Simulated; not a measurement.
**Na3BrO (Pm-3m): V_Na (site 2), q = +1**

One charge state (+1) of a vacancy in Na3BrO (Pm-3m), run in a cell of 60 host atoms with 1 Na taken out.

Main program and level: unnamed code; plane-wave PAW DFT, PBEsol; relaxation and single points of a defect supercell at fixed charge in a uniform background.

### 1. Set-up

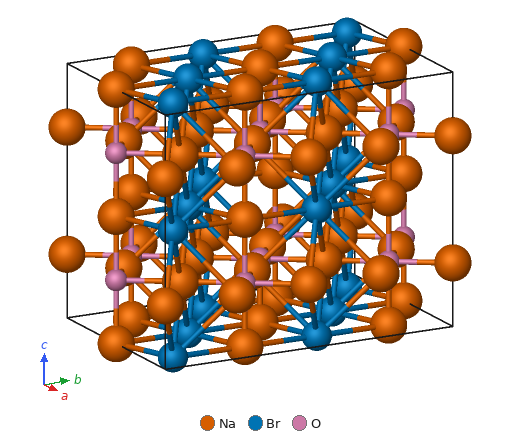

Start, viewed slightly off an axis; sodium orange, bromine blue, oxygen pink. Some periodic images of atoms are drawn too.

The cell holds 59 atoms: 35 Na, 12 Br and 12 O. Its edges and angles: a = 10.156 Å, b = 12.847 Å, c = 9.084 Å, α = 90.0°, β = 90.0°, γ = 108.4°. It derives from Na3BrO (space group Pm-3m). Nearest the centre at fractional (0.667, 0.417, 0.500): O15 at 2.27 Å, O29 at 2.27 Å, Na18 at 3.21 Å, Na3 at 3.21 Å, Br54 at 3.21 Å, Br26 at 3.21 Å, Na35 at 3.21 Å, Na50 at 3.21 Å. The cell carries charge +1.

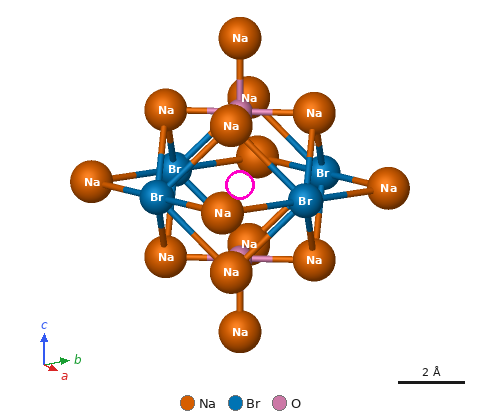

The atoms within 5 Å of the centre. A ring marks the centre wherever it is empty.

As a file:

```xyz
59
Lattice="9.0841 4.5420 0.0000 -9.0841 9.0841 0.0000 0.0000 0.0000 9.0841" Properties=species:S:1:pos:R:3 pbc="T T T"
Na    0.0000    2.2710    2.2710
Na    4.5420    2.2710    2.2710
Na    4.5420    6.8130    2.2710
Na   -2.2710    4.5420    2.2710
Na    2.2710    4.5420    2.2710
Na    6.8130    4.5420    2.2710
Na   -2.2710    2.2710    0.0000
Na    2.2710    2.2710    0.0000
Na    2.2710    6.8130    0.0000
Br    0.0000    0.0000    0.0000
Br    0.0000    4.5420    0.0000
Br    4.5420    4.5420    0.0000
O    -2.2710    2.2710    2.2710
O     2.2710    2.2710    2.2710
O     2.2710    6.8130    2.2710
Na    0.0000    2.2710    6.8130
Na    4.5420    2.2710    6.8130
Na    4.5420    6.8130    6.8130
Na   -2.2710    4.5420    6.8130
Na    2.2710    4.5420    6.8130
Na    6.8130    4.5420    6.8130
Na   -2.2710    2.2710    4.5420
Na    2.2710    2.2710    4.5420
Br    0.0000    0.0000    4.5420
Br    0.0000    4.5420    4.5420
Br    4.5420    4.5420    4.5420
O    -2.2710    2.2710    6.8130
O     2.2710    2.2710    6.8130
O     2.2710    6.8130    6.8130
Na   -4.5420    6.8130    2.2710
Na    0.0000    6.8130    2.2710
Na    0.0000   11.3551    2.2710
Na   -6.8130    9.0841    2.2710
Na   -2.2710    9.0841    2.2710
Na    2.2710    9.0841    2.2710
Na   -6.8130    6.8130    0.0000
Na   -2.2710    6.8130    0.0000
Na   -2.2710   11.3551    0.0000
Br   -4.5420    4.5420    0.0000
Br   -4.5420    9.0841    0.0000
Br    0.0000    9.0841    0.0000
O    -6.8130    6.8130    2.2710
O    -2.2710    6.8130    2.2710
O    -2.2710   11.3551    2.2710
Na   -4.5420    6.8130    6.8130
Na    0.0000    6.8130    6.8130
Na    0.0000   11.3551    6.8130
Na   -6.8130    9.0841    6.8130
Na   -2.2710    9.0841    6.8130
Na    2.2710    9.0841    6.8130
Na   -6.8130    6.8130    4.5420
Na   -2.2710    6.8130    4.5420
Na   -2.2710   11.3551    4.5420
Br   -4.5420    4.5420    4.5420
Br   -4.5420    9.0841    4.5420
Br    0.0000    9.0841    4.5420
O    -6.8130    6.8130    6.8130
O    -2.2710    6.8130    6.8130
O    -2.2710   11.3551    6.8130
```

The host's dielectric constants go in as inputs: 3.26 for the electrons alone, 9.40 with the ions, from a response run on this crystal (DFPT, PBEsol) at that run's own cell.

The cell's shortest repeat is 9.1 Å.

### 2. Relaxation, PBEsol

Each atom starts 0.05 Å or so off its site in a random direction: a symmetric start keeps its symmetry, and would miss off-centre moves and Jahn–Teller distortions. Forces are taken at one point at (¼, ¼, ¼). The cell holds 1 electron fewer than the neutral one, with a uniform background that keeps it neutral on the whole.

A first try with fixed occupations did not converge (60 cycles in all, 36 s). This run has a Fermi–Dirac width of 0.01 eV.

qp1.relax_smeared/input.yaml

```yaml
crystal:
  lattice:
    - [9.08406599, 4.54203299, 0.0]
    - [-4.54203299, 4.54203299, 0.0]
    - [0.0, 0.0, 4.54203299]
  atoms:
    - { symbol: Na, position: [0.16666667, 0.33333333, 0.5] }
    - { symbol: Na, position: [0.5, 0.0, 0.5] }
    - { symbol: Na, position: [0.83333333, 0.66666667, 0.5] }
    - { symbol: Na, position: [0.16666667, 0.83333333, 0.5] }
    - { symbol: Na, position: [0.5, 0.5, 0.5] }
    - { symbol: Na, position: [0.83333333, 0.16666667, 0.5] }
    - { symbol: Na, position: [0.0, 0.5, 0.0] }
    - { symbol: Na, position: [0.33333333, 0.16666667, 0.0] }
    - { symbol: Na, position: [0.66666667, 0.83333333, 0.0] }
    - { symbol: Br, position: [0.0, 0.0, 0.0] }
    - { symbol: Br, position: [0.33333333, 0.66666667, 0.0] }
    - { symbol: Br, position: [0.66666667, 0.33333333, 0.0] }
    - { symbol: O, position: [0.0, 0.5, 0.5] }
    - { symbol: O, position: [0.33333333, 0.16666667, 0.5] }
    - { symbol: O, position: [0.66666667, 0.83333333, 0.5] }
  supercell: [1, 2, 2]
  defects: [{ vacancy: 23 }]
total_charge: 1
basis:
  ecutwfc: 420
  xc_grid: 2
hamiltonian:
  xc: pbesol
kpoints:
  mp_grid: { grid: [1, 1, 1], shift: [0.25, 0.25, 0.25] }
scf:
  occupations: { method: fermi_dirac, width: 0.01 }
  max_iter: 60
output:
  forces: true
  charged_corrections: { epsilon: 3.26, static_epsilon: 9.4 }
relax:
  f_tol: 0.02
  max_steps: 80
  random_displacement: { amplitude: 0.05, seed: 6021 }
checkpoint:
  write: "../qp1.relax_smeared.run"
  compress: false
  write_wavefunctions: true
  write_every: 100000
```

Command:

```console
$ dft run input.yaml --threads 4 --pin off --max-ram 7536MiB --backend cpu --events-out ev --progress --plain --runs-dir out
```

Numbers of over 12 decimals in the logs are rounded to 6 here.

The log of the run:

```text
[... repeated set-up lines and file paths are left out, and long positions are rounded to six places ...]
Engine: dft, x86_64-unknown-linux-gnu
Pseudopotentials: kind: paw
Pseudopotential: Na, paw, valence charge 9, recommended cutoff 420 eV (normal), Na.paw
Pseudopotential: Br, paw, valence charge 7, recommended cutoff 420 eV (normal), Br.paw
Pseudopotential: O, paw, valence charge 6, recommended cutoff 420 eV (normal), O.paw
Functional definition: PBEsol
  exchange = pbesol_x
  correlation = pbesol_c
Crystal: 59 atoms, lattice volume = 1124.429 Å³
Basis set: ecut = 420 eV, 22007 PW (Γ), exchange–correlation on 144×180×128 points (8 copies of the dense FFT grid, shifted against one another)
Bands: 294, of which v1, the nominal top of the filled ones, is band 235 counted from 1 (234 counted from 0)
Symmetry: 1 space group operations
k-points: 1
Non-local potential: Na, projectors of the file, l = 0: 3, l = 1: 2, l = 2: 1
Non-local potential: Br, projectors of the file, l = 0: 2, l = 1: 2, l = 2: 2
Non-local potential: O, projectors of the file, l = 0: 2, l = 1: 2, l = 2: 1
PAW form: soft (Blöchl's): semilocal exchange-correlation on the pseudo side does not see the compensation charge
PAW frozen core: Na, regenerated for the run's functional, and the local potential with it (the file was generated under x = pbe(κ = 0.804, μ = 0.219515), c = pbe(β = 0.066725))
PAW frozen core: Br, regenerated for the run's functional, and the local potential with it (the file was generated under x = pbe(κ = 0.804, μ = 0.219515), c = pbe(β = 0.066725))
PAW frozen core: O, regenerated for the run's functional, and the local potential with it (the file was generated under x = pbe(κ = 0.804, μ = 0.219515), c = pbe(β = 0.066725))
PAW one-centre angular grid: Na, 110 points (default); XC on 64 Gauss nodes
PAW one-centre angular grid: Br, 110 points (default); XC on 64 Gauss nodes
PAW one-centre angular grid: O, 110 points (default); XC on 64 Gauss nodes
Initial density: superposition of atomic densities (neutral atoms scaled as one to the charged cell's electrons: chi_scale 0, normalization atom), corrected by the library's trained network
Initial wavefunctions: pseudopotential atomic-orbital guess
Functional: x = pbesol(κ = 0.804, μ = 0.123457), c = pbesol(β = 0.046)
SCF iter   1: F=—  HF=-91276.627878 eV  |F-HF|=—  |Δ(HF+E_count)|=         —  Δρ=2.42e-2  dr2=1.08e1  ethr=1.77e-3  ⟨swp⟩=7.0  Hψ=1226  notcnv=0  defer=1
preconditioner: auto → Resta (q_TF=auto, 2.359 Å⁻¹)  ε∞=3.0  [insulator: Δε(μ)=0.231 eV  Ē_g=10.907 eV  σ=0.010 eV  W_gap=1.00  n_scr=252 (ndim 8)  ℏωp=15.3 eV  f_vac=0.026  D(μ)=0.00/eV (n_scr^D=0)  ε∞_Penn≈3.0]
SCF iter   2: F=—  HF=-91278.984367 eV  |F-HF|=—  |Δ(HF+E_count)|=    2.36e0  Δρ=3.86e-2  dr2=2.34e1  ethr=1.77e-3  ⟨swp⟩=2.0  Hψ=439  notcnv=0  defer=54
SCF iter   3: F=—  HF=-91276.830535 eV  |F-HF|=—  |Δ(HF+E_count)|=    2.15e0  Δρ=2.79e-2  dr2=1.64e1  ethr=1.77e-3  ⟨swp⟩=2.0  Hψ=439  notcnv=0  defer=54
SCF iter   4: F=—  HF=-91275.952351 eV  |F-HF|=—  |Δ(HF+E_count)|=   8.78e-1  Δρ=2.37e-2  dr2=1.33e1  ethr=1.77e-3  ⟨swp⟩=2.0  Hψ=340  notcnv=0  defer=39
SCF iter   5: F=—  HF=-91276.991564 eV  |F-HF|=—  |Δ(HF+E_count)|=    1.04e0  Δρ=3.58e-2  dr2=2.26e1  ethr=1.77e-3  ⟨swp⟩=1.0  Hψ=339  notcnv=0  defer=54
SCF iter   6: F=—  HF=-91277.436839 eV  |F-HF|=—  |Δ(HF+E_count)|=   4.45e-1  Δρ=3.45e-2  dr2=2.32e1  ethr=1.77e-3  ⟨swp⟩=1.0  Hψ=339  notcnv=0  defer=54
SCF iter   7: F=—  HF=-91278.884252 eV  |F-HF|=—  |Δ(HF+E_count)|=    1.45e0  Δρ=3.71e-2  dr2=2.71e1  ethr=1.77e-3  ⟨swp⟩=2.0  Hψ=284  notcnv=0  defer=54
SCF iter   8: F=—  HF=-91280.490446 eV  |F-HF|=—  |Δ(HF+E_count)|=    1.61e0  Δρ=3.75e-2  dr2=3.00e1  ethr=1.77e-3  ⟨swp⟩=2.0  Hψ=343  notcnv=0  defer=54
SCF iter   9: F=—  HF=-91281.547031 eV  |F-HF|=—  |Δ(HF+E_count)|=    1.06e0  Δρ=4.03e-2  dr2=3.45e1  ethr=1.77e-3  ⟨swp⟩=1.0  Hψ=240  notcnv=0  defer=54
SCF iter  10: F=—  HF=-91279.628065 eV  |F-HF|=—  |Δ(HF+E_count)|=    1.92e0  Δρ=4.29e-2  dr2=3.36e1  ethr=1.77e-3  ⟨swp⟩=2.0  Hψ=343  notcnv=0  defer=54
SCF iter  11: F=—  HF=-91275.892644 eV  |F-HF|=—  |Δ(HF+E_count)|=    3.74e0  Δρ=3.48e-2  dr2=2.10e1  ethr=1.77e-3  ⟨swp⟩=2.0  Hψ=438  notcnv=0  defer=52
SCF iter  12: F=—  HF=-91279.071559 eV  |F-HF|=—  |Δ(HF+E_count)|=    3.18e0  Δρ=3.04e-2  dr2=2.29e1  ethr=1.77e-3  ⟨swp⟩=2.0  Hψ=417  notcnv=0  defer=54
SCF iter  13: F=—  HF=-91275.658930 eV  |F-HF|=—  |Δ(HF+E_count)|=    3.41e0  Δρ=1.94e-2  dr2=5.52e0  ethr=1.77e-3  ⟨swp⟩=2.0  Hψ=438  notcnv=0  defer=42
SCF iter  14: F=—  HF=-91275.494585 eV  |F-HF|=—  |Δ(HF+E_count)|=   1.64e-1  Δρ=1.38e-2  dr2=5.32e0  ethr=1.17e-3  ⟨swp⟩=1.0  Hψ=339  notcnv=0  defer=47
SCF iter  15: F=—  HF=-91275.709384 eV  |F-HF|=—  |Δ(HF+E_count)|=   2.15e-1  Δρ=1.89e-2  dr2=5.70e0  ethr=1.13e-3  ⟨swp⟩=1.0  Hψ=339  notcnv=0  defer=52
SCF iter  16: F=—  HF=-91275.877118 eV  |F-HF|=—  |Δ(HF+E_count)|=   1.68e-1  Δρ=1.80e-2  dr2=5.91e0  ethr=1.13e-3  ⟨swp⟩=1.0  Hψ=240  notcnv=0  defer=52
SCF iter  17: F=—  HF=-91276.542628 eV  |F-HF|=—  |Δ(HF+E_count)|=   6.66e-1  Δρ=2.26e-2  dr2=9.30e0  ethr=1.13e-3  ⟨swp⟩=1.0  Hψ=339  notcnv=0  defer=54
SCF iter  18: F=—  HF=-91276.414306 eV  |F-HF|=—  |Δ(HF+E_count)|=   1.28e-1  Δρ=1.89e-2  dr2=7.36e0  ethr=1.13e-3  ⟨swp⟩=1.0  Hψ=240  notcnv=0  defer=54
SCF iter  19: F=—  HF=-91276.016940 eV  |F-HF|=—  |Δ(HF+E_count)|=   3.97e-1  Δρ=1.72e-2  dr2=5.96e0  ethr=1.13e-3  ⟨swp⟩=1.0  Hψ=339  notcnv=0  defer=54
SCF iter  20: F=—  HF=-91275.751104 eV  |F-HF|=—  |Δ(HF+E_count)|=   2.66e-1  Δρ=1.54e-2  dr2=4.93e0  ethr=1.13e-3  ⟨swp⟩=1.0  Hψ=240  notcnv=0  defer=54
SCF iter  21: F=—  HF=-91275.656125 eV  |F-HF|=—  |Δ(HF+E_count)|=   9.50e-2  Δρ=1.50e-2  dr2=4.58e0  ethr=1.05e-3  ⟨swp⟩=1.0  Hψ=339  notcnv=0  defer=54
SCF iter  22: F=—  HF=-91275.886213 eV  |F-HF|=—  |Δ(HF+E_count)|=   2.30e-1  Δρ=1.62e-2  dr2=5.48e0  ethr=9.75e-4  ⟨swp⟩=1.0  Hψ=240  notcnv=0  defer=54
SCF iter  23: F=—  HF=-91275.778339 eV  |F-HF|=—  |Δ(HF+E_count)|=   1.08e-1  Δρ=1.54e-2  dr2=5.03e0  ethr=9.75e-4  ⟨swp⟩=1.0  Hψ=339  notcnv=0  defer=54
SCF iter  24: F=—  HF=-91275.484704 eV  |F-HF|=—  |Δ(HF+E_count)|=   2.94e-1  Δρ=1.22e-2  dr2=3.04e0  ethr=9.75e-4  ⟨swp⟩=1.0  Hψ=240  notcnv=0  defer=54
SCF iter  25: F=—  HF=-91276.025608 eV  |F-HF|=—  |Δ(HF+E_count)|=   5.41e-1  Δρ=2.98e-2  dr2=1.48e1  ethr=6.46e-4  ⟨swp⟩=2.0  Hψ=345  notcnv=0  defer=52  recentre
SCF iter  26: F=—  HF=-91276.136589 eV  |F-HF|=—  |Δ(HF+E_count)|=   1.11e-1  Δρ=2.27e-2  dr2=1.02e1  ethr=6.46e-4  ⟨swp⟩=2.0  Hψ=241  notcnv=0  defer=52
[...]
greatest PAW one-centre occupation: 0.999 electrons in one spin orbital (limit 2), on the Na atom at site 48 (counted from 0), in its partial waves of l = 0
relax step   1: F+E_penalty+E_count = -91275.29746588 eV  Δ(F+E_penalty+E_count) = +0.000e0 eV  max|allowed force component| = 9.930e-1 eV/Å  Δτ_max = 0.0000 Å  (60 SCF iters, dr2 threshold 1.00e-5 eV, accepted)
[... the SCF cycles and remarks between the steps are left out from here to the last step ...]
relax step   2: F+E_penalty+E_count = -91275.81424966 eV  Δ(F+E_penalty+E_count) = -5.168e-1 eV  max|allowed force component| = 3.767e-1 eV/Å  Δτ_max = 0.1484 Å  (19 SCF iters, dr2 threshold 6.16e-5 eV, accepted)
relax step   3: F+E_penalty+E_count = -91275.99522958 eV  Δ(F+E_penalty+E_count) = -1.810e-1 eV  max|allowed force component| = 3.841e-2 eV/Å  Δτ_max = 0.1387 Å  (28 SCF iters, dr2 threshold 8.87e-6 eV, accepted)
SCF iter   1: F=—  HF=-91276.047479 eV  |F-HF|=—  |Δ(HF+E_count)|=         —  Δρ=9.14e-3  dr2=1.94e0  ethr=6.89e-4  ⟨swp⟩=6.0  Hψ=678  notcnv=0  defer=2
SCF iter   2: F=—  HF=-91276.095921 eV  |F-HF|=—  |Δ(HF+E_count)|=   4.84e-2  Δρ=1.82e-2  dr2=4.52e0  ethr=4.12e-4  ⟨swp⟩=1.0  Hψ=339  notcnv=0  defer=18  recentre
[...]
SCF iter   8: F=—  HF=-91276.004317 eV  |F-HF|=—  |Δ(HF+E_count)|=   8.39e-5  Δρ=3.93e-4  dr2=2.50e-3  ethr=1.64e-6  ⟨swp⟩=1.0  Hψ=240  notcnv=0  defer=54
SCF iter   9: F=—  HF=-91276.004257 eV  |F-HF|=—  |Δ(HF+E_count)|=   6.00e-5  Δρ=2.83e-4  dr2=1.31e-3  ethr=5.32e-7  ⟨swp⟩=1.0  Hψ=240  notcnv=0  defer=54
SCF iter  10: F=—  HF=-91276.004201 eV  |F-HF|=—  |Δ(HF+E_count)|=   5.54e-5  Δρ=1.57e-4  dr2=3.86e-4  ethr=2.78e-7  ⟨swp⟩=1.0  Hψ=240  notcnv=0  defer=54
SCF iter  11: F=—  HF=-91276.004192 eV  |F-HF|=—  |Δ(HF+E_count)|=   8.74e-6  Δρ=1.13e-4  dr2=2.01e-4  ethr=8.21e-8  ⟨swp⟩=1.0  Hψ=240  notcnv=0  defer=54
SCF iter  12: F=—  HF=-91276.004181 eV  |F-HF|=—  |Δ(HF+E_count)|=   1.11e-5  Δρ=6.25e-5  dr2=7.40e-5  ethr=4.29e-8  ⟨swp⟩=1.0  Hψ=240  notcnv=0  defer=54
SCF iter  13: F=—  HF=-91276.002797 eV  |F-HF|=—  |Δ(HF+E_count)|=   1.38e-3  Δρ=5.31e-5  dr2=5.69e-5  ethr=1.57e-8  ⟨swp⟩=2.0  Hψ=464  notcnv=0  defer=54
SCF iter  14: F=—  HF=-91276.002795 eV  |F-HF|=—  |Δ(HF+E_count)|=   1.41e-6  Δρ=3.52e-5  dr2=2.11e-5  ethr=1.21e-8  ⟨swp⟩=1.0  Hψ=240  notcnv=0  defer=54
SCF iter  15: F=—  HF=-91276.002795 eV  |F-HF|=—  |Δ(HF+E_count)|=   8.53e-8  Δρ=1.86e-5  dr2=5.51e-6  ethr=4.49e-9  ⟨swp⟩=1.0  Hψ=240  notcnv=0  defer=54
SCF iter  16: F=—  HF=-91276.002795 eV  |F-HF|=—  |Δ(HF+E_count)|=   8.15e-8  Δρ=1.71e-5  dr2=3.12e-6  ethr=1.17e-9  ⟨swp⟩=1.0  Hψ=240  notcnv=0  defer=54
SCF iter  17: F=—  HF=-91276.002795 eV  |F-HF|=—  |Δ(HF+E_count)|=   2.40e-8  Δρ=6.06e-6  dr2=5.84e-7  ethr=6.64e-10  ⟨swp⟩=1.0  Hψ=240  notcnv=0  defer=54
SCF iter  18: F=—  HF=-91276.002795 eV  |F-HF|=—  |Δ(HF+E_count)|=   3.69e-8  Δρ=3.84e-6  dr2=2.22e-7  ethr=1.24e-10  ⟨swp⟩=1.0  Hψ=240  notcnv=0  defer=54
SCF iter  19: F=—  HF=-91276.002795 eV  |F-HF|=—  |Δ(HF+E_count)|=   2.38e-8  Δρ=4.26e-6  dr2=2.21e-7  ethr=2.13e-11  ⟨swp⟩=3.0  Hψ=736  notcnv=0
SCF iter  20: F=—  HF=-91276.002795 eV  |F-HF|=—  |Δ(HF+E_count)|=  8.59e-10  Δρ=3.94e-6  dr2=1.14e-7  ethr=4.71e-11  ⟨swp⟩=1.0  Hψ=240  notcnv=0  defer=54
SCF iter  21: F=-91276.002795 eV  HF=-91276.002795 eV  |F-HF|=1.23e-8  |Δ(HF+E_count)|=   4.76e-9  Δρ=1.76e-6  dr2=3.06e-8  ethr=2.13e-11  ⟨swp⟩=3.0  Hψ=732  notcnv=0
SCF 4 converged in 21 iterations: F = -91276.002795 eV  dr2 = 3.06e-8
relax step   4: F+E_penalty+E_count = -91276.00279531 eV  Δ(F+E_penalty+E_count) = -7.566e-3 eV  max|allowed force component| = 7.567e-3 eV/Å  Δτ_max = 0.0272 Å  (21 SCF iters, accepted)
NSCF: frozen V_eff on 1 k-points
the band table was solved once a step of the walk had ended and its energy, with any forces and stress, was formed, with the checks that follow a solve (1144 applications of the Hamiltonian). They found nothing against the state; [...]
SCF converged after 21 iterations
Free energy (F): -91276.002795 eV
Harris-Foulkes:  -91276.002795 eV  (|F-HF|=1.23e-8)
Internal energy: -91275.969524 eV  (E = F + TS)
E sigma→0 (E₀):  -91275.986160 eV
Entropy (-TS):   -0.033271 eV (-0.564 meV/atom)
Fermi energy:    3.086722 eV
--- Per-component energies (eV) ---
  E_band       = -7481.844240
  E_kinetic    = 7929.046231
  E_local      = -53121.207991  (includes V_loc(G=0)·N_el)
  E_nonlocal   = 5487.790350
  E_hartree    = 19132.286308
  E_xc         = -5370.162639
  E_vxc        = -4123.931744  (∫ρ·V_xc dr)
  E_paw        = -37123.285429  (= ΣΔE_a)
  E_vpaw       = -1918.139020  (= ΣTr[D̂ρ^β])
  E_aug_tail   = 0.028034  (compensation charges beyond the density's cutoff)
  E_ewald      = -28213.909370
  E_core_change = 3.444981  (= ΣΔE_core)
  E_smearing   = -0.033271  (= −TS)
  E_closure    = 0.000000  (closes the sum)
  E_deformation_potential = 11.204667  (in the stress; not in F)
  Σ components = -91276.002795   (vs F -91276.002795, Δ=0.00e0)
--- Forces (eV/Å), atoms counted from 1 ---
  atom   1  Na     0.00053867    -0.00234394    -0.00035104
  atom   2  Na    -0.00119804    -0.00088680     0.00178810
  atom   3  Na    -0.00076255    -0.00035729     0.00033332
  [... 1 atom left out ...]
  atom   5  Na     0.00164748     0.00092901    -0.00026870
  [... 9 atoms left out ...]
  atom  15  O      0.00031576     0.00142246     0.00074783
  [... 2 atoms left out ...]
  atom  18  Na    -0.00255281    -0.00119846     0.00039358
  [... 1 atom left out ...]
  atom  20  Na     0.00083907     0.00251496    -0.00011592
  [... 5 atoms left out ...]
  atom  26  Br    -0.00541921     0.00411490    -0.00186096
  [... 2 atoms left out ...]
  atom  29  O      0.00080165     0.00088750    -0.00045592
  [... 5 atoms left out ...]
  atom  35  Na    -0.00037741    -0.00155571     0.00140735
  [... 14 atoms left out ...]
  atom  50  Na    -0.00066658    -0.00250859    -0.00079386
  [... 3 atoms left out ...]
  atom  54  Br    -0.00236706    -0.00552862    -0.00031365
  [... 5 atoms left out ...]
  max |Σ_I F_I| component: 5.64e-5 eV/Å
--- Charged-cell corrections in eV (Makov–Payne, q = +1.000 e, ε = 9.400) ---
  F (periodic)     = -91276.002795  (uncorrected; the corrections below are reported, never added to it)
  E_corr1          = +0.204511  (monopole, q²α_M/2εL)
  F Makov-Payne    = -91275.798284  (F + E_corr1; no measured alignment; for a localised charge, not one spread in a band: unchecked)
  no potential alignment in this run, which stands beside a crystal: run the host's input off dft write-host-input, and read the two finished runs by dft place-levels (neither reads a slab, a wire or a sheet, whose cell leaves a vacuum)
--- Band table (eV) ---
  k-point 0: bands = ["-46.6288", "-46.6284", "-46.6095", "-46.6094", [... 286 left out ...] "11.0423", "11.1003", "11.1745", "11.2009"]
--- Relaxed structure (4 steps of the walk, 4 accepted, 0 SCFs on fresh bases) ---
  F+E_penalty+E_count = -91276.00279531 eV   max|allowed force component| = 7.567e-3 eV/Å
  atoms:
    - { symbol: Na, position: [0.166013, 0.167650, 0.243258] }
    - { symbol: Na, position: [0.500126, 0.000500, 0.249623] }
    - { symbol: Na, position: [0.829688, 0.334627, 0.270263] }
    [... 1 atom left out ...]
    - { symbol: Na, position: [0.502348, 0.252673, 0.271840] }
    [... 9 atoms left out ...]
    - { symbol: O, position: [0.666221, 0.416145, 0.237977] }
    [... 2 atoms left out ...]
    - { symbol: Na, position: [0.829364, 0.334368, 0.728756] }
    [... 1 atom left out ...]
    - { symbol: Na, position: [0.502290, 0.252616, 0.727613] }
    [... 5 atoms left out ...]
    - { symbol: Br, position: [0.665883, 0.158262, 0.499732] }
    [... 2 atoms left out ...]
    - { symbol: O, position: [0.666304, 0.416123, 0.761495] }
    [... 5 atoms left out ...]
    - { symbol: Na, position: [0.830310, 0.579630, 0.271721] }
    [... 14 atoms left out ...]
    - { symbol: Na, position: [0.830288, 0.579626, 0.727860] }
    [... 3 atoms left out ...]
    - { symbol: Br, position: [0.009794, 0.502708, 0.499450] }
    [... 5 atoms left out ...]
```

Run time: 1.8 min. Hardware: 4 threads of Intel Xeon 6975P-C (Granite Rapids), shared host; peak memory 2.1 GiB; 6.3 min of CPU time.

(Continued in part 2 of 2.)

[Logs are printed without paths, hosts, clocks, repeated set-up lines and the standing remarks that a program may print on its own settings, such as how far it seeks lower states.]

[Hosts, paths, dates, database ids (printed as entryN), source tags and the programs' standing remarks are cut or masked in the printed files.]

[A defect's name tells the site on which it was built; relaxed atoms can leave that site.]

[For some hosts the program warned that the k-mesh of the response run may be too coarse for force constants and the static dielectric constant; such warnings are not shown here.]
